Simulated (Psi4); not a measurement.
# C4H6 (SMILES C1=CCC1): r2SCAN/def2-SVP

Aim: the vertical ionisation energy of C4H6 at r2SCAN/def2-SVP, from 2 runs. 

The results are computed with Psi4 1.11.

2 further runs of the same task are left out: 2 set aside as unsound or not needed.

**The experiment to reproduce.**

From NIST CCCBDB, for the gas: dipole moment 0.13 D.

The results are compared with them further down.

**1. The molecule**

C4H6 has 10 atoms, charge 0, and is taken as a singlet. As SMILES, `C1=CCC1`. The coordinates come from a PBE0-D4/def2-TZVP relaxation.

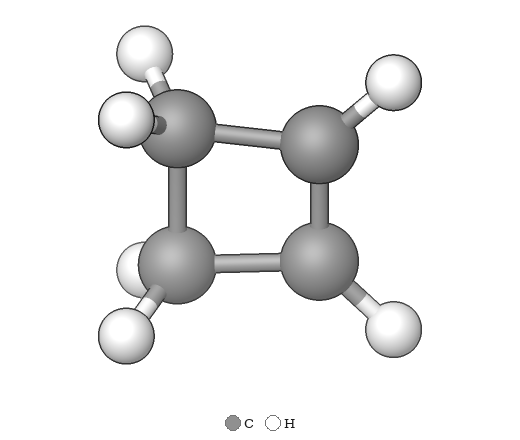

Viewed from a chosen angle; carbon grey, hydrogen white.

**2. Energy and forces at r2SCAN/def2-SVP**

input.inp

```
memory 1600 MB

molecule {
  0 1
  C     -0.330000     1.010500    -0.386400
  C     -1.095000     0.121800     0.249600
  C      0.015700    -0.884200     0.415100
  C      0.909300     0.154000    -0.327900
  H     -0.516400     1.994800    -0.800900
  H     -2.137500     0.111500     0.547000
  H     -0.118800    -1.833400    -0.110700
  H      0.317500    -1.095900     1.444600
  H      1.737300     0.553600     0.264000
  H      1.301000    -0.184000    -1.291300
  symmetry c1
  no_reorient
  no_com
}

set {
  basis def2-SVP
  puream true
  e_convergence 1e-09
  d_convergence 1e-08
  scf_type pk
  dft_radial_points 99
  dft_spherical_points 590
}

result, w = gradient("r2scan", return_wfn=True)
oeprop(w, "DIPOLE", "QUADRUPOLE", "MULLIKEN_CHARGES")
```

Run with:

```bash
$ psi4 input.inp input.out -n 1
```

input.out:

```text
[...]
  Running in c1 symmetry.
[...]
  Nuclear repulsion =  113.694935757934658
[...]
  Multiplicity = 1
[...]
  Nalpha       = 15
  Nbeta        = 15
[...]
    Number of basis functions: 86
[...]
   @RKS iter   1:  -155.37180836399284    7.94804e-02   9.39425e-03 DIIS/ADIIS
[...]
   @RKS iter  11:  -155.75528164465436   -1.44951e-12   1.93977e-09 DIIS
[...]
    Orbital Energies [Eh]
    ---------------------
    Doubly Occupied:
       1A    -10.047623     2A    -10.047572     3A    -10.043808
       4A    -10.043170     5A     -0.820975     6A     -0.616091
       7A     -0.604635     8A     -0.475910     9A     -0.467958
      10A     -0.428042    11A     -0.353275    12A     -0.328925
      13A     -0.299663    14A     -0.288158    15A     -0.227960
[...]
  @RKS Final Energy:  -155.75528164465436
   => Energetics <=
    Nuclear Repulsion Energy =            113.6949357579346582
    One-Electron Energy =                -433.1513164387338861
    Two-Electron Energy =                 187.4965742903106047
    DFT Exchange-Correlation Energy =     -23.7954752541657477
    Empirical Dispersion Energy =           0.0000000000000000
    VV10 Nonlocal Energy =                  0.0000000000000000
    Total Energy =                       -155.7552816446543602
[...]
  -Total Gradient:
     Atom            X                  Y                   Z
    ------   -----------------  -----------------  -----------------
       1       -0.006824142094    -0.005117504812     0.004348649405
       2        0.003910379605     0.007421400070    -0.004626700194
       3        0.000442974715    -0.002904299217     0.001187234448
       4        0.002999536650     0.000159945466    -0.000858333568
       5        0.001348471270    -0.007282149367     0.003073151268
       6        0.007720338967     0.000103525062    -0.002211191586
       7        0.000801543936     0.006350400259     0.003030912244
       8       -0.001874298794     0.001776104359    -0.006518567849
       9       -0.005601850514    -0.002526332539    -0.003476662374
      10       -0.002892321777     0.001994647352     0.006054422832
[...]
 Multipole Moments:
 ------------------------------------------------------------------------------------
     Multipole            Electronic (a.u.)      Nuclear  (a.u.)        Total (a.u.)
 ------------------------------------------------------------------------------------
 L = 1.  Multiply by 2.5417464519 to convert [e a0] to [Debye]
 Dipole X            :          4.6349217           -4.5672791            0.0676426
 Dipole Y            :         -3.7559684            3.7023514           -0.0536170
 Dipole Z            :          0.4692558           -0.4627939            0.0064619
 Magnitude           :                                                    0.0865567
 L = 2.  Multiply by 1.3450342976 to convert [e a0^2] to [Debye ang]
 Quadrupole XX       :        -98.5096358           80.2464515          -18.2631843
 Quadrupole XY       :          9.7682974           -9.7144229            0.0538745
[...]
  Mulliken Charges: (a.u.)
   Center  Symbol    Alpha    Beta     Spin     Total
       1     C     3.05462  3.05462  0.00000 -0.10925
       2     C     3.05462  3.05462  0.00000 -0.10925
       3     C     2.99632  2.99632  0.00000  0.00736
       4     C     2.99632  2.99632  0.00000  0.00737
       5     H     0.49305  0.49305  0.00000  0.01390
       6     H     0.49305  0.49305  0.00000  0.01389
       7     H     0.47801  0.47801  0.00000  0.04398
       8     H     0.47800  0.47800  0.00000  0.04401
       9     H     0.47801  0.47801  0.00000  0.04399
      10     H     0.47800  0.47800  0.00000  0.04401
[...]
```

Wall time 77 s (1 thread of Intel Xeon Platinum 8259CL at 2.50GHz (Skylake/Cascade Lake), shared host); peak memory 0.97 GiB.

**3. The doublet cation: a single-point energy at U-r2SCAN/def2-SVP**

run.py

```python
import psi4

psi4.set_memory(1600000000)
psi4.set_num_threads(1)
psi4.set_output_file('output.dat', False)

mol = psi4.geometry("""
1 2
C     -0.330000     1.010500    -0.386400
C     -1.095000     0.121800     0.249600
C      0.015700    -0.884200     0.415100
C      0.909300     0.154000    -0.327900
H     -0.516400     1.994800    -0.800900
H     -2.137500     0.111500     0.547000
H     -0.118800    -1.833400    -0.110700
H      0.317500    -1.095900     1.444600
H      1.737300     0.553600     0.264000
H      1.301000    -0.184000    -1.291300
symmetry c1
no_reorient
no_com
""")

psi4.set_options({
    'basis': 'def2-SVP',
    'reference': 'uks',
    'puream': True,
    'e_convergence': 1e-09,
    'd_convergence': 1e-08,
    'scf_type': 'pk',
    'dft_radial_points': 99,
    'dft_spherical_points': 590,
    'maxiter': 200,
})

energy_value, wavefunction = psi4.energy("R2SCAN", molecule=mol, return_wfn=True)
psi4.oeprop(wavefunction, "DIPOLE", "WIBERG_LOWDIN_INDICES", "QUADRUPOLE", title="R2SCAN")
print(f'total energy {energy_value:.8f} hartree = {energy_value * 27.211386:.5f} eV')
for k, v in sorted(psi4.core.scalar_variables().items()):
    print(f'{k:45s} {v:18.10f}')
```

Run with:

```bash
$ python run.py
```

output.dat:

```text
[...]
  Running in c1 symmetry.
[...]
  Nuclear repulsion =  113.694935757934658
[...]
  Multiplicity = 2
[...]
  Nalpha       = 15
  Nbeta        = 14
[...]
    Number of basis functions: 86
[...]
   @UKS iter   1:  -155.20670647257967    2.44582e-01   7.03841e-03 ADIIS/DIIS
[...]
   @UKS iter  13:  -155.41019467859348   -1.25056e-12   3.07650e-09 DIIS
[...]
   @S^2 Observed:                7.553268316E-01
[...]
    Orbital Energies [Eh]
    ---------------------
    Alpha Occupied:
       1A    -10.356795     2A    -10.356180     3A    -10.284782
       4A    -10.284729     5A     -1.112161     6A     -0.887203
       7A     -0.860613     8A     -0.732504     9A     -0.729597
      10A     -0.683417    11A     -0.628932    12A     -0.565914
      13A     -0.546778    14A     -0.544695    15A     -0.534903
    Alpha Virtual:
      16A     -0.312619    17A     -0.117757    18A     -0.101332
      19A     -0.095137    20A     -0.081824    21A     -0.064924
      22A     -0.048214    23A     -0.024914    24A      0.017145
      25A      0.034267    26A      0.115367    27A      0.172790
[...]
  @UKS Final Energy:  -155.41019467859348
   => Energetics <=
    Nuclear Repulsion Energy =            113.6949357579346582
    One-Electron Energy =                -425.2791759254854469
    Two-Electron Energy =                 179.6760838276656500
    DFT Exchange-Correlation Energy =     -23.5020383387083491
    Empirical Dispersion Energy =           0.0000000000000000
    VV10 Nonlocal Energy =                  0.0000000000000000
    Total Energy =                       -155.4101946785934842
[...]
 Multipole Moments:
 ------------------------------------------------------------------------------------
     Multipole            Electronic (a.u.)      Nuclear  (a.u.)        Total (a.u.)
 ------------------------------------------------------------------------------------
 L = 1.  Multiply by 2.5417464519 to convert [e a0] to [Debye]
 Dipole X            :          4.1073990           -4.5672791           -0.4598801
 Dipole Y            :         -3.3350807            3.7023514            0.3672707
 Dipole Z            :          0.4180257           -0.4627939           -0.0447682
 Magnitude           :                                                    0.5902387
 L = 2.  Multiply by 1.3450342976 to convert [e a0^2] to [Debye ang]
 Quadrupole XX       :        -92.1608632           80.2464515          -11.9144117
 Quadrupole XY       :          8.9094519           -9.7144229           -0.8049710
[...]
```

Standard output:

```text
total energy -155.41019468 hartree = -4228.92680 eV
CURRENT ENERGY                                   -155.4101946786
CURRENT REFERENCE ENERGY                         -155.4101946786
DD SOLVATION ENERGY                                 0.0000000000
DFT FUNCTIONAL TOTAL ENERGY                      -155.4101946786
DFT TOTAL ENERGY                                 -155.4101946786
DFT VV10 ENERGY                                     0.0000000000
DFT XC ENERGY                                     -23.5020383387
GRID ELECTRONS ALPHA                               14.9999996523
GRID ELECTRONS BETA                                13.9999995800
GRID ELECTRONS TOTAL                               28.9999992323
NUCLEAR REPULSION ENERGY                          113.6949357579
ONE-ELECTRON ENERGY                              -425.2791759255
PCM POLARIZATION ENERGY                             0.0000000000
PE ENERGY                                           0.0000000000
SCF ITERATION ENERGY                             -155.4101946786
SCF ITERATIONS                                     13.0000000000
SCF TOTAL ENERGY                                 -155.4101946786
TWO-ELECTRON ENERGY                               179.6760838277
XC GRID RADIAL POINTS                              99.0000000000
XC GRID SPHERICAL POINTS                          590.0000000000
XC GRID TOTAL POINTS                           547236.0000000000
```

Run time: 1.9 min. Hardware: 1 thread of Intel Xeon Platinum 8259CL at 2.50GHz (Skylake/Cascade Lake), shared host; peak memory 0.97 GiB.

**4. What came out**

Level: r2SCAN/def2-SVP.

```
                                          quantity          value
                        singlet C4H6: total energy  -155.75528 Eh
                       singlet C4H6: dipole moment         0.22 D
                         singlet C4H6: HOMO energy       -6.20 eV
                         singlet C4H6: LUMO energy       -0.21 eV
                       singlet C4H6: HOMO–LUMO gap        5.99 eV
            singlet C4H6: largest force on an atom     0.493 eV/Å
                      doublet cation: total energy  -155.41019 Eh
doublet cation: HOMO energy (highest over α and β)      -14.56 eV
 doublet cation: LUMO energy (lowest over α and β)      -12.48 eV
                              doublet cation: ⟨S²⟩          0.755
vertical ionisation energy (to the doublet cation)       9.390 eV
```

What this shows: The vertical ionisation energy comes to 9.39 eV (906 kJ/mol). The largest force (singlet C4H6) is 0.49 eV/Å: the shape isn't a stationary point for this species at this level. The negative HOMO energy of the first species, 6.20 eV, lies 3.19 eV below that difference. At r2SCAN/def2-SVP: Experiment gives 0.13 D for the dipole moment (NIST CCCBDB), so the computed value is 0.09 D (69 %) too high.
